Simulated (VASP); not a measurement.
# A vacancy on the Sb site in Ge2Sb2Te5, part 7 of 9

How easily does a vacancy on the Sb site form in Ge2Sb2Te5? The host is relaxed first, then a supercell is run with and without the defect. The start is a computed cell from the Materials Project.

VASP 6.6.1, plane waves and PAW; the level of theory is named at each step.

So far. Step 6 (The defect cell, spin collinear, charge 0): Levels at the Fermi energy are partly filled: the carrier is shared among close levels or spread over a band.

## Step 7: The defect cell, charge 1

This step: PBE; plane waves and PAW (Te, Sb, Ge) (VASP 6.6.1).

This cell carries charge +1, set by NELECT and balanced by a uniform background.

Input file INCAR:

```
SYSTEM = Ge8Sb7Te20
PREC = Normal
ENCUT = 300
EDIFF = 1E-05
NELM = 120
ISMEAR = 0
SIGMA = 0.05
LREAL = Auto
ALGO = Fast
GGA = PE
NELECT = 186
NBANDS = 120
LORBIT = 11
LWAVE = True
LCHARG = .FALSE.
NCORE = 4
LASPH = .TRUE.
IBRION = 2
NSW = 50
ISIF = 2
EDIFFG = -0.03
POTIM = 0.4
MAXMIX = 40
ISYM = 0
```

Input file POSCAR:

```
Ge8Sb7Te20
1.0
    8.5934769816      0.0000000000      0.0000000000
   -4.2967384908      7.4421693730      0.0000000000
    0.0000000000      0.0000000000     17.4865060349
Te Sb Ge
20 7 8
Direct
    0.3361957800      0.1699786800      0.4081915100
    0.3333333300      0.6666666700      0.4076246100
    0.8326300900      0.1690092000      0.4082500800
    0.8344174400      0.6667812400      0.4085625600
    0.1666666700      0.3333333300      0.5923753900
    0.1666666700      0.8333333300      0.5923753900
    0.6666666700      0.3333333300      0.5923753900
    0.6666666700      0.8333333300      0.5923753900
    0.1533945600      0.3257185600      0.1943519200
    0.1656234000      0.8341945500      0.1950246000
    0.6666666700      0.3333333300      0.1946517600
    0.6751014800      0.8359402500      0.1957893200
    0.3333333300      0.1666666700      0.8053482400
    0.3333333300      0.6666666700      0.8053482400
    0.8333333300      0.1666666700      0.8053482400
    0.8333333300      0.6666666700      0.8053482400
    0.0000000000      0.0000000000      0.0000000000
    0.0000000000      0.5000000000      0.0000000000
    0.5000000000      0.0000000000      0.0000000000
    0.5000000000      0.5000000000      0.0000000000
    0.0000000000      0.5000000000      0.3115671300
    0.5000000000      0.0000000000      0.3115671300
    0.5000000000      0.5000000000      0.3115671300
    0.0000000000      0.0000000000      0.6884328700
    0.0000000000      0.5000000000      0.6884328700
    0.5000000000      0.0000000000      0.6884328700
    0.5000000000      0.5000000000      0.6884328700
    0.3333333300      0.1666666700      0.0997400300
    0.3333333300      0.6666666700      0.0997400300
    0.8333333300      0.1666666700      0.0997400300
    0.8333333300      0.6666666700      0.0997400300
    0.1666666700      0.3333333300      0.9002599700
    0.1666666700      0.8333333300      0.9002599700
    0.6666666700      0.3333333300      0.9002599700
    0.6666666700      0.8333333300      0.9002599700
```

Input file KPOINTS:

```
Automatic mesh
0
Gamma
2 2 1
0 0 0
```

Potentials, in the order of the species: Te, Sb and Ge (PBE family, release 64).

Started as:

```bash
> mpirun -np 4 vasp_std
```

What it wrote:

```text
[... set-up lines as in an earlier step ...]
 entering main loop
       N       E                     dE             d eps       ncg     rms          rms(c)
DAV:   1     0.670617554111E+03    0.67062E+03   -0.47718E+04   960   0.797E+02
DAV:   2    -0.645768748164E+02   -0.73519E+03   -0.70578E+03  1136   0.158E+02
DAV:   3    -0.133604773064E+03   -0.69028E+02   -0.67226E+02  1144   0.496E+01
DAV:   4    -0.136124419334E+03   -0.25196E+01   -0.24858E+01  1280   0.987E+00
DAV:   5    -0.136196215628E+03   -0.71796E-01   -0.71592E-01  1240   0.168E+00BRMIX: very serious problems
 the old and the new charge density differ
 old charge density:   187.00000 new  186.00000
    0.200E+01
RMM:   6    -0.135385340812E+03    0.81087E+00   -0.22042E+00   960   0.197E+00    0.127E+01
RMM:   7    -0.136419275206E+03   -0.10339E+01   -0.18974E+00   961   0.186E+00    0.492E+00
RMM:   8    -0.135418922323E+03    0.10004E+01   -0.83972E-01   961   0.128E+00    0.182E+00
RMM:   9    -0.135314011092E+03    0.10491E+00   -0.15878E-01   978   0.640E-01    0.102E+00
RMM:  10    -0.135287313987E+03    0.26697E-01   -0.48149E-02   972   0.361E-01    0.595E-01
RMM:  11    -0.135282668470E+03    0.46455E-02   -0.14771E-02   986   0.217E-01    0.345E-01
RMM:  12    -0.135282802182E+03   -0.13371E-03   -0.50006E-03  1011   0.120E-01    0.140E-01
RMM:  13    -0.135282710939E+03    0.91243E-04   -0.12462E-03  1081   0.606E-02    0.718E-02
RMM:  14    -0.135282696373E+03    0.14567E-04   -0.35352E-04   970   0.314E-02    0.419E-02
RMM:  15    -0.135282663005E+03    0.33367E-04   -0.89214E-05   869   0.172E-02    0.164E-02
RMM:  16    -0.135282659649E+03    0.33562E-05   -0.22352E-05   632   0.940E-03
   1 F= -.13528266E+03 E0= -.13526891E+03  d E =-.135283E+03
 curvature:   0.00 expect dE= 0.000E+00 dE for cont linesearch  0.000E+00
 trial: gam= 0.00000 g(F)=  0.119E+00 g(S)=  0.000E+00 ort = 0.000E+00 (trialstep = 0.100E+01)
 search vector abs. value=  0.119E+00
 bond charge predicted
       N       E                     dE             d eps       ncg     rms          rms(c)
DAV:   1    -0.135388315058E+03   -0.10565E+00   -0.16207E+00  1152   0.255E+00    0.735E-01
RMM:   2    -0.135397734125E+03   -0.94191E-02   -0.10402E-01   960   0.636E-01    0.328E-01
RMM:   3    -0.135396811026E+03    0.92310E-03   -0.16713E-02   989   0.258E-01    0.111E-01
RMM:   4    -0.135397001753E+03   -0.19073E-03   -0.32489E-03  1070   0.113E-01    0.663E-02
RMM:   5    -0.135397038592E+03   -0.36839E-04   -0.66742E-04   996   0.554E-02    0.437E-02
RMM:   6    -0.135397021091E+03    0.17500E-04   -0.18319E-04  1027   0.285E-02    0.162E-02
RMM:   7    -0.135397024926E+03   -0.38346E-05   -0.40597E-05   712   0.128E-02
   2 F= -.13539702E+03 E0= -.13538343E+03  d E =-.114365E+00
[... from here on, the cycles between the ionic steps are left out ...]
   3 F= -.13564517E+03 E0= -.13563437E+03  d E =-.362508E+00
   4 F= -.13545359E+03 E0= -.13543977E+03  d E =-.170934E+00
   5 F= -.13569678E+03 E0= -.13568813E+03  d E =-.414119E+00
   6 F= -.13576068E+03 E0= -.13575107E+03  d E =-.639018E-01
   7 F= -.13578865E+03 E0= -.13577637E+03  d E =-.918706E-01
   8 F= -.13583139E+03 E0= -.13581866E+03  d E =-.427389E-01
   9 F= -.13585022E+03 E0= -.13583712E+03  d E =-.615740E-01
  10 F= -.13589547E+03 E0= -.13588218E+03  d E =-.452459E-01
  11 F= -.13591074E+03 E0= -.13589732E+03  d E =-.605157E-01
  12 F= -.13593868E+03 E0= -.13592474E+03  d E =-.279378E-01
  13 F= -.13593956E+03 E0= -.13592553E+03  d E =-.288207E-01
  14 F= -.13595307E+03 E0= -.13593898E+03  d E =-.135150E-01
  15 F= -.13595613E+03 E0= -.13594200E+03  d E =-.165673E-01
  16 F= -.13596941E+03 E0= -.13595529E+03  d E =-.132807E-01
  17 F= -.13597397E+03 E0= -.13595985E+03  d E =-.178465E-01
  18 F= -.13597452E+03 E0= -.13596039E+03  d E =-.183908E-01
  19 F= -.13598056E+03 E0= -.13596629E+03  d E =-.604601E-02
  20 F= -.13598107E+03 E0= -.13596676E+03  d E =-.654929E-02
  21 F= -.13598592E+03 E0= -.13597161E+03  d E =-.485506E-02
  22 F= -.13598656E+03 E0= -.13597226E+03  d E =-.549681E-02
  23 F= -.13599030E+03 E0= -.13597604E+03  d E =-.373219E-02
  24 F= -.13599028E+03 E0= -.13597603E+03  d E =-.371148E-02
  25 F= -.13599163E+03 E0= -.13597741E+03  d E =-.135401E-02
  26 F= -.13599205E+03 E0= -.13597785E+03  d E =-.177008E-02
  27 F= -.13599345E+03 E0= -.13597929E+03  d E =-.139958E-02
  28 F= -.13599364E+03 E0= -.13597950E+03  d E =-.159914E-02
  29 F= -.13599366E+03 E0= -.13597954E+03  d E =-.161260E-02
  30 F= -.13599370E+03 E0= -.13597957E+03  d E =-.165287E-02
  31 F= -.13599450E+03 E0= -.13598042E+03  d E =-.799808E-03
  32 F= -.13599488E+03 E0= -.13598085E+03  d E =-.118552E-02
  33 F= -.13599502E+03 E0= -.13598107E+03  d E =-.131857E-02
  34 F= -.13599608E+03 E0= -.13598228E+03  d E =-.106656E-02
  35 F= -.13599641E+03 E0= -.13598269E+03  d E =-.138941E-02
  36 F= -.13599619E+03 E0= -.13598267E+03  d E =-.116898E-02
  37 F= -.13599645E+03 E0= -.13598279E+03  d E =-.142952E-02
 curvature:  -1.55 expect dE=-0.804E-03 dE for cont linesearch -0.138E-05
 trial: gam= 0.50879 g(F)=  0.519E-03 g(S)=  0.000E+00 ort = 0.382E-04 (trialstep = 0.327E+01)
 search vector abs. value=  0.981E-03
 bond charge predicted
       N       E                     dE             d eps       ncg     rms          rms(c)
DAV:   1    -0.135996908913E+03   -0.46431E-03   -0.14089E-01   960   0.749E-01    0.156E-01
RMM:   2    -0.135998252076E+03   -0.13432E-02   -0.11095E-02   960   0.199E-01    0.246E-01
RMM:   3    -0.135997599306E+03    0.65277E-03   -0.28865E-03   960   0.108E-01    0.749E-02
RMM:   4    -0.135997637135E+03   -0.37829E-04   -0.41343E-04  1009   0.408E-02    0.631E-02
RMM:   5    -0.135997634896E+03    0.22393E-05   -0.64514E-05   868   0.176E-02
  38 F= -.13599763E+03 E0= -.13598403E+03  d E =-.118816E-02
 trial-energy change:   -0.001188  1 .order   -0.001263   -0.001759   -0.000766
 step:   5.7848(harm=  5.7848)  dis= 0.00976  next Energy=  -135.998005 (dE=-0.156E-02)
 reached required accuracy - stopping structural energy minimisation
 writing wavefunctions
```

Run time: 6.4 min. Hardware: 4 MPI ranks of Intel Xeon 6975P-C (Granite Rapids), shared host; peak memory 0.8 GiB; 25 min of CPU time.

OUTCAR, selected parts (step 7):

```text
NELECT = 186

 ion  position               nearest neighbor table
   1  0.336  0.170  0.408-  23 2.98  22 3.00
   2  0.333  0.667  0.408-  21 3.00  22 3.00  23 3.00
   3  0.833  0.169  0.408-  21 2.99  22 3.00
   4  0.834  0.667  0.409-  21 3.00  23 3.01
   5  0.167  0.333  0.592-  27 3.00  24 3.00  25 3.00
   6  0.167  0.833  0.592-  26 3.00  25 3.00  24 3.00
   7  0.667  0.333  0.592-  25 3.00  26 3.00  27 3.00
   8  0.667  0.833  0.592-  24 3.00  27 3.00  26 3.00
   9  0.153  0.326  0.194-  30 2.90  28 3.02  29 3.03  21 3.19  23 3.29
  10  0.166  0.834  0.195-  31 2.98  28 2.98  29 3.00  21 3.22  22 3.22
  11  0.667  0.333  0.195-  30 2.98  28 2.98  31 2.98  21 3.21  22 3.21  23 3.21
  12  0.675  0.836  0.196-  31 2.96  30 2.98  29 3.05  23 3.22  22 3.24
  13  0.333  0.167  0.805-  32 2.98  34 2.98  33 2.98  24 3.21  27 3.21  26 3.21
  14  0.333  0.667  0.805-  33 2.98  35 2.98  32 2.98  25 3.21  26 3.21  27 3.21
  15  0.833  0.167  0.805-  34 2.98  32 2.98  35 2.98  26 3.21  25 3.21  24 3.21
  16  0.833  0.667  0.805-  35 2.98  33 2.98  34 2.98  27 3.21  24 3.21  25 3.21
  17  0.000  0.000  0.000-  28 3.03  35 3.03  32 3.03  31 3.03  33 3.03  30 3.03
  18  0.000  0.500  0.000-  29 3.03  34 3.03  33 3.03  30 3.03  31 3.03  32 3.03
  19  0.500  0.000  0.000-  30 3.03  33 3.03  29 3.03  34 3.03  28 3.03  35 3.03
  20  0.500  0.500  0.000-  31 3.03  32 3.03  28 3.03  35 3.03  34 3.03  29 3.03
  21  0.000  0.500  0.312-   3 2.99   2 3.00   4 3.00   9 3.19  11 3.21  10 3.22
  22  0.500  0.000  0.312-   2 3.00   3 3.00   1 3.00  11 3.21  10 3.22  12 3.24
  23  0.500  0.500  0.312-   1 2.98   2 3.00   4 3.01  11 3.21  12 3.22   9 3.29
  24  0.000  0.000  0.688-   8 3.00   5 3.00   6 3.00  13 3.21  16 3.21  15 3.21
  25  0.000  0.500  0.688-   7 3.00   6 3.00   5 3.00  14 3.21  15 3.21  16 3.21
[...]
34  0.667  0.333  0.900-  15 2.98  13 2.98  16 2.98  18 3.03  19 3.03  20 3.03
  35  0.667  0.833  0.900-  16 2.98  14 2.98  15 2.98  17 3.03  20 3.03  19 3.03

 E-fermi :   4.8786

 k-point     1 :       0.0000    0.0000    0.0000
  band No.  band energies     occupation
    ...
     90       4.4777      2.00000
     91       4.4790      2.00000
     92       4.7326      1.99996
     93       4.8250      1.87092
     94       4.8258      1.86487
     95       5.2525      0.00000
     96       5.9591      0.00000
     97       6.0035      0.00000
     98       6.0054      0.00000
     99       6.0519      0.00000
    ...

  Total      -20.0398134    -19.9668403    -16.2638777      0.0144115     -0.0022292     -0.0003708
  in kB      -28.7099705    -28.6054258    -23.3003890      0.0206466     -0.0031936     -0.0005312
  external PRESSURE =     -26.8719284 kB  Pullay stress =       0.0000000 kB

 POSITION                                       TOTAL-FORCE (eV/Angst)
 -----------------------------------------------------------------------------------
      2.09658      1.21327      7.35291         0.000518      0.002071      0.017082
     -0.00259      4.96250      7.40670         0.006954      0.001622     -0.013131
      6.49679      1.21028      7.35759        -0.013866      0.006406      0.009146
      4.29703      5.02650      7.34944         0.000032     -0.010198      0.018632
     -0.00040      2.51139     10.17839        -0.007879      0.004593     -0.010903
     -2.12205      6.18956     10.17783        -0.004125      0.000919     -0.001016
      4.29631      2.48330     10.15762         0.001064     -0.009669     -0.014361
      2.12072      6.18823     10.17830        -0.005205     -0.003462     -0.005344
     -0.00076      2.52983      3.33320         0.002585     -0.003626      0.002644
     -2.10419      6.17564      3.33280        -0.000743      0.002297      0.007929
      4.29484      2.47862      3.40101         0.001848      0.002334      0.011055
      2.10295      6.17676      3.33412         0.000849     -0.001217      0.008944
      2.11789      1.22578     13.89211         0.002143     -0.002383      0.010688
     -0.00177      4.96301     13.93029         0.001699     -0.001859     -0.019346
      6.47471      1.22626     13.89273        -0.000661     -0.002249      0.007056
      4.29510      4.99383     13.89231        -0.001026      0.005093      0.008567
      4.29436      7.44107     17.28631         0.002921      0.005164      0.015490
      6.43744      3.71788     17.30174        -0.009327     -0.000531      0.000887
      4.29348      0.00527     17.30131         0.009052      0.006710     -0.005515
      2.15697      3.71930     17.30122        -0.000332     -0.007302      0.001267
      6.36121      3.67105      5.86145         0.006089      0.004728     -0.020283
      4.29573      0.09814      5.86026         0.001731     -0.008626     -0.010685
      2.23178      3.67590      5.85971        -0.002032      0.001356     -0.014953
      8.59276      0.00047     11.90311         0.004348     -0.004566      0.023278
[...]
-----------------------------------------------------------------------------------
    total drift:                                0.008271     -0.021325     -0.107780

  FREE ENERGIE OF THE ION-ELECTRON SYSTEM (eV)
  ---------------------------------------------------
  free  energy   TOTEN  =      -135.9976348957 eV

  energy  without entropy=     -135.9704311433  energy(sigma->0) =     -135.98403302

[... 6 parts as in an earlier step ...]

[... 6 further parts left out ...]
```

Relaxation path (22 of 38):

| step | energy less that of the first step (eV) | largest force (eV/Å) |
| --- | --- | --- |
| 1 | 0.0000 | 0.7156 |
| 3 | -0.3625 | 0.3649 |
| 5 | -0.4141 | 0.3211 |
| 6 | -0.4780 | 0.2065 |
| 8 | -0.5487 | 0.2101 |
| 10 | -0.6128 | 0.1893 |
| 12 | -0.6560 | 0.1000 |
| 13 | -0.6569 | 0.1232 |
| 15 | -0.6735 | 0.1317 |
| 17 | -0.6913 | 0.1306 |
| 19 | -0.6979 | 0.0775 |
| 20 | -0.6984 | 0.0934 |
| 22 | -0.7039 | 0.0863 |
| 24 | -0.7076 | 0.0496 |
| 26 | -0.7094 | 0.0411 |
| 27 | -0.7108 | 0.0366 |
| 29 | -0.7110 | 0.0527 |
| 31 | -0.7118 | 0.0358 |
| 33 | -0.7124 | 0.0372 |
| 34 | -0.7134 | 0.0344 |
| 36 | -0.7135 | 0.0617 |
| 38 | -0.7150 | 0.0241 |

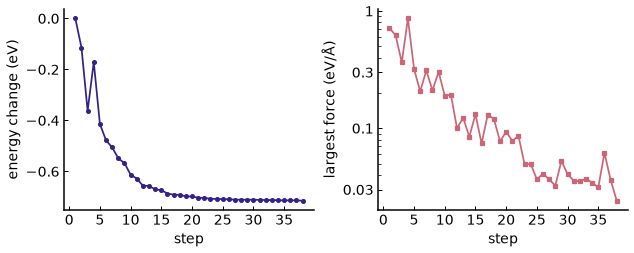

Energy and largest force along the relaxation.

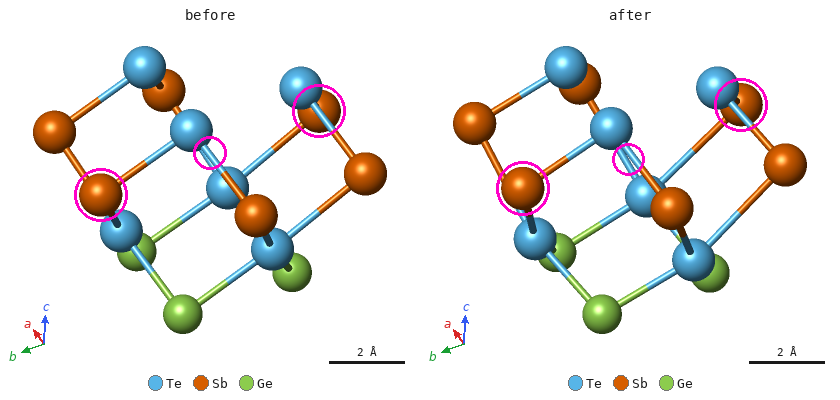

Before and after: the atoms that start within 5 Å of the centre. Sb21, which moves most, is ringed if it is among them. A ring with no atom in it marks the empty centre.

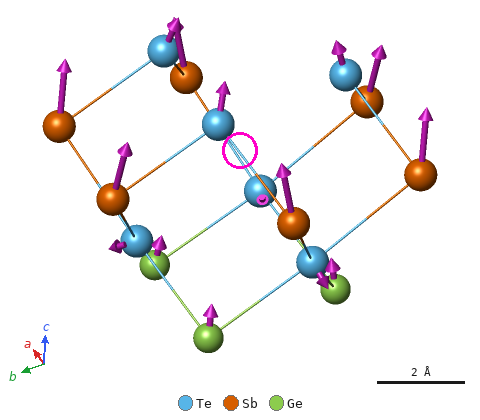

Displacements in the relaxation near the centre, exaggerated; the longest in the cell stands for 0.42 Å. A ring marks the centre wherever it is empty.

The atoms that moved most (Å):

| atom | dx | dy | dz | length |
| --- | --- | --- | --- | --- |
| Sb21 | -0.084 | -0.050 | 0.413 | 0.425 |
| Sb22 | -0.001 | 0.098 | 0.412 | 0.424 |
| Sb23 | 0.083 | -0.045 | 0.411 | 0.422 |
| Te2 | -0.003 | 0.001 | 0.279 | 0.279 |
| Te3 | 0.068 | -0.048 | 0.219 | 0.234 |
| Te1 | -0.062 | -0.052 | 0.215 | 0.230 |
| Te4 | -0.009 | 0.064 | 0.205 | 0.215 |
| Te7 | 0.000 | 0.003 | -0.201 | 0.201 |

Final coordinates:

```xyz
35
Lattice="8.5935 0.0000 0.0000 -4.2967 7.4422 0.0000 0.0000 0.0000 17.4865" Properties=species:S:1:pos:R:3 pbc="T T T"
Te    2.0966    1.2133    7.3529
Te   -0.0026    4.9625    7.4067
Te    6.4968    1.2103    7.3576
Te    4.2970    5.0265    7.3494
Te   -0.0004    2.5114   10.1784
Te   -2.1220    6.1896   10.1778
Te    4.2963    2.4833   10.1576
Te    2.1207    6.1882   10.1783
Te   -0.0008    2.5298    3.3332
Te   -2.1042    6.1756    3.3328
Te    4.2948    2.4786    3.4010
Te    2.1029    6.1768    3.3341
Te    2.1179    1.2258   13.8921
Te   -0.0018    4.9630   13.9303
Te    6.4747    1.2263   13.8927
Te    4.2951    4.9938   13.8923
Te   -0.0024   -0.0011   -0.2002
Te   -2.1560    3.7179   -0.1848
Te    4.2935    0.0053   -0.1852
Te    2.1570    3.7193   -0.1853
Sb   -2.2323    3.6711    5.8615
Sb    4.2957    0.0981    5.8603
Sb    2.2318    3.6759    5.8597
Sb   -0.0007    0.0005   11.9031
Sb   -2.1675    3.7114   11.9448
Sb    4.2970    0.0253   11.9456
Sb    2.1655    3.7085   11.9428
Ge    2.1196    1.2210    1.9152
Ge    0.0003    4.9607    1.8504
Ge    6.4722    1.2224    1.9179
Ge    4.2948    4.9926    1.9189
Ge   -0.0008    2.5073   15.7803
Ge   -2.1299    6.1862   15.7747
Ge    4.2977    2.4783   15.7301
Ge    2.1249    6.1892   15.7772
```

This step gave:

| Item | Value |
| --- | --- |
| electronic cycles | 251 |
| electrons | 186 |
| free energy (TOTEN) | -135.9976 eV |
| energy at zero smearing | -135.9840 eV |
| Fermi energy | 4.879 eV |

The run ended after 38 ionic steps, 0.715 eV below its first step, once the forces on the free atoms met EDIFFG = -0.03.

The 6 first neighbours (Te) lie 3.11 Å from the site on average (3.00 to 3.21) in the perfect crystal and 3.19 Å on average after the relaxation (+2.7 %).

Levels at the Fermi energy are partly filled: the carrier is shared among close levels or spread over a band.

(Part 7 of 9 ends here.)

[Lines on the potential files, build, host, timing and source positions are cut from VASP's logs without a mark.]

[Logs are printed without paths, hosts, clocks, repeated set-up lines and the standing remarks that a program may print on its own settings, such as how far it seeks lower states.]

[Hosts, paths, dates, database ids (printed as entryN), source tags and the programs' standing remarks are cut or masked in the printed files.]

[Runs that stopped without an error message from VASP are left out.]

[In band tables of VASP the shares of atoms and orbitals are scaled to a sum of 1 inside the atoms' spheres.]
